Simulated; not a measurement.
**Mg: density, localisation and related maps**

Input file:

```
crystal:
  lattice:
    - [3.1922220223, 0.0, 0.0]
    - [-1.5961110112, 2.7645453658, 0.0]
    - [0.0, 0.0, 5.1065121585]
  atoms:
    - { symbol: Mg, position: [0.3333333333, 0.6666666667, 0.25] }
    - { symbol: Mg, position: [0.6666666667, 0.3333333333, 0.75] }
basis:
  ecutwfc: 500
kpoints:
  mp_grid: { grid: [12, 12, 7] }
hamiltonian:
  xc: r2scan
scf:
  occupations: { method: gaussian, width: 0.1 }
output:
  forces: true
  stress: true
  eigenvalues: true
  write_density: true
  write_potential: true
  elf: true
  volumetric_format: npy
```

Launched as:

```sh
dft run input.yaml --threads 1 --pin off --max-ram 2560MiB --backend cpu --events-out ev --progress --plain --runs-dir out
```

Below, planes, directions and counts refer to the conventional cell (a = 3.19 Å, b = 3.19 Å, c = 5.11 Å, α = 90.00°, β = 90.00°, γ = 120.00°).

Space group P6₃/mmc.

Method: DFT r2SCAN, scalar-relativistic, plane waves, PAW.

The density is the valence pseudo-density of a PAW calculation; it isn't the true density close to the nuclei.

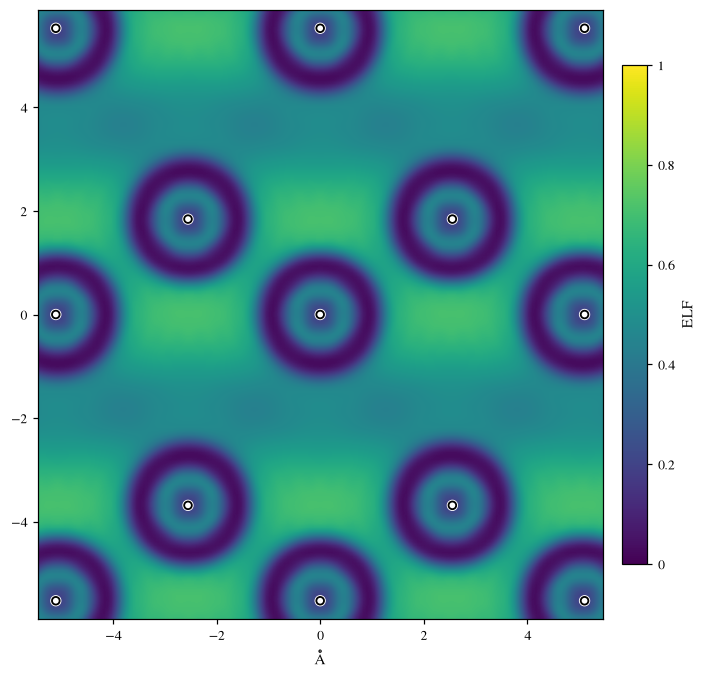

Figure 1. Electron localisation function on the (110) plane of the conventional cell. Circles mark the nuclei in the plane (Mg).

Q: Describe what can be read from this map.

A: Atoms in the plane: Mg.
Mg–Mg (3.15 Å): the ELF reaches about 0.60 near the midpoint.
The ELF has a maximum of about 0.70 in the space between the atoms, on no atom or two-centre bond.

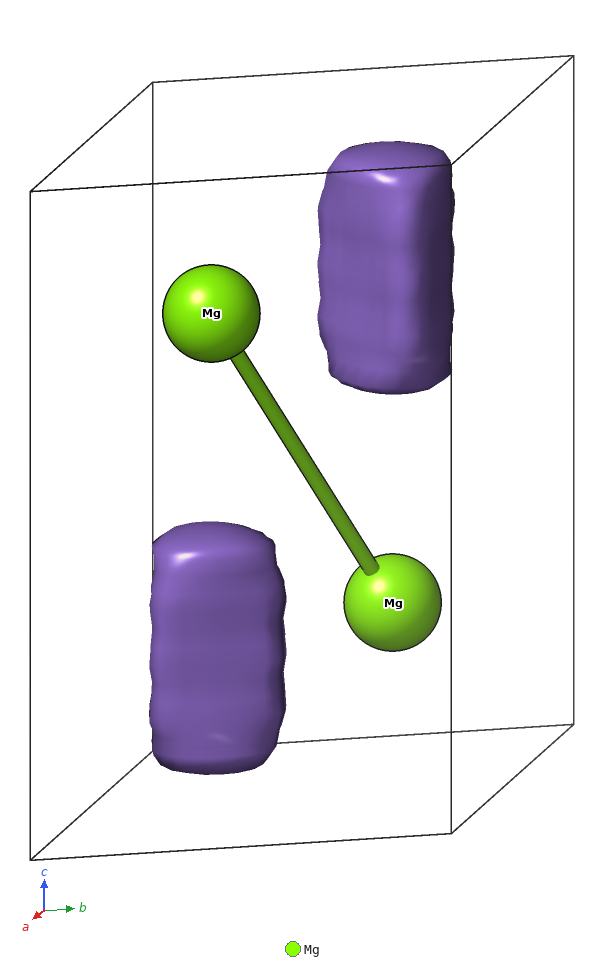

Figure 2. Isosurface of the ELF at 0.65 (purple), seen slightly off an axis. Core shells and regions of very low density are left out. Sticks mark near contacts.

Q: What do the ELF domains correspond to?

A: The surface consists of two pockets between the atoms, centred on no nucleus (multi-centre or interstitial), counted in one cell of 2 atoms. Any copies at cell faces, edges or corners count once. There are no localised bonds or lone pairs at this value. Profiles from the grid: Mg–Mg (3.19 Å): the ELF reaches about 0.60 near the midpoint.

Q: Metal or insulator at this level of theory?

A: It is gapless in this calculation (a metal or semimetal).

Cost: the r2SCAN single point behind this (2 atoms in its input) took 3.9 s on one thread of Intel Xeon Platinum 8488C (Sapphire Rapids), with a peak memory of 0.45 GiB. The host was shared, and the program was a development build.
